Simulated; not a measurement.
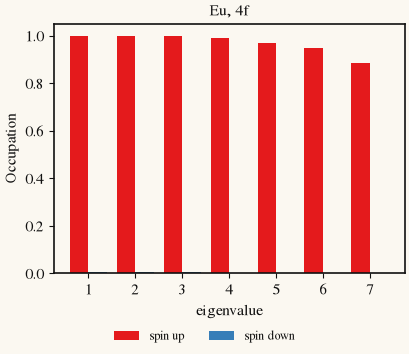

Eigenvalues of the local occupation matrix of the f shell (Löwdin-orthogonalised atomic projectors).

System: EuAl₆Ag₄Bi (alloy), 24 atoms in the cell.

```cif
data_structure
_symmetry_space_group_name_H-M 'P 1'
_symmetry_Int_Tables_number 1
_cell_length_a 7.1016
_cell_length_b 7.1016
_cell_length_c 9.6747
_cell_angle_alpha 90.000
_cell_angle_beta 90.000
_cell_angle_gamma 103.726
_cell_volume 473.99
loop_
_atom_site_label
_atom_site_type_symbol
_atom_site_fract_x
_atom_site_fract_y
_atom_site_fract_z
_atom_site_occupancy
Ag1 Ag 0.24983 0.75002 0.16787 1
Ag2 Ag 0.75169 0.25170 0.16743 1
Ag3 Ag 0.50031 0.49840 0.67008 1
Ag4 Ag 0.99744 0.99915 0.66420 1
Ag5 Ag 0.50702 0.50304 0.33573 1
Ag6 Ag 0.00110 0.00168 0.33232 1
Ag7 Ag 0.74901 0.24761 0.83507 1
Ag8 Ag 0.24777 0.75406 0.83126 1
Al1 Al 0.37354 0.12516 0.25098 1
Al2 Al 0.87428 0.62500 0.24968 1
Al3 Al 0.62473 0.87723 0.74648 1
Al4 Al 0.12243 0.37491 0.74675 1
Al5 Al 0.00062 0.50178 0.99923 1
Al6 Al 0.50267 0.00456 0.99872 1
Al7 Al 0.24723 0.24472 0.50249 1
Al8 Al 0.74855 0.74987 0.49915 1
Al9 Al 0.12360 0.37300 0.25010 1
Al10 Al 0.62027 0.87528 0.24724 1
Al11 Al 0.37706 0.12424 0.74802 1
Al12 Al 0.87119 0.62235 0.75075 1
Eu1 Eu 0.24780 0.75020 0.49644 1
Eu2 Eu 0.74911 0.25329 0.49450 1
Bi1 Bi 0.50149 0.49763 0.99812 1
Bi2 Bi 0.99631 0.99337 0.99885 1
```

DFT r2SCAN, scalar-relativistic, plane waves, PAW, spin-polarised, one k point, Γ, Gaussian smearing of 0.05 eV.

Q: What configuration do these occupations show?

A: Counting eigenvalues over 0.6 as filled, Eu has 7 filled f states (f⁷), 7 up and 0 down; the eigenvalues sum to 6.8.

The run may have settled in a state above the lowest, so this need not be the ground state. The atoms aren't at rest in this cell (largest force 0.7 eV/Å), so the relaxed material can differ. The k mesh is coarse for this system. Spin-orbit coupling is left out, which matters for Bi and Eu. Open shells can settle in several states, and this one need not be the lowest.

Timing: the r2SCAN single point behind this (24 atoms in its input) took 22 s (wall time) on 8 threads of Arm Neoverse V2, with a peak memory of 1.6 GiB. Command: `dft run input.yaml --threads 8 --pin off --max-ram 14336MiB --backend cpu --events-out ev --progress --plain --runs-dir out`. The host was shared with other jobs. The program was a development build.
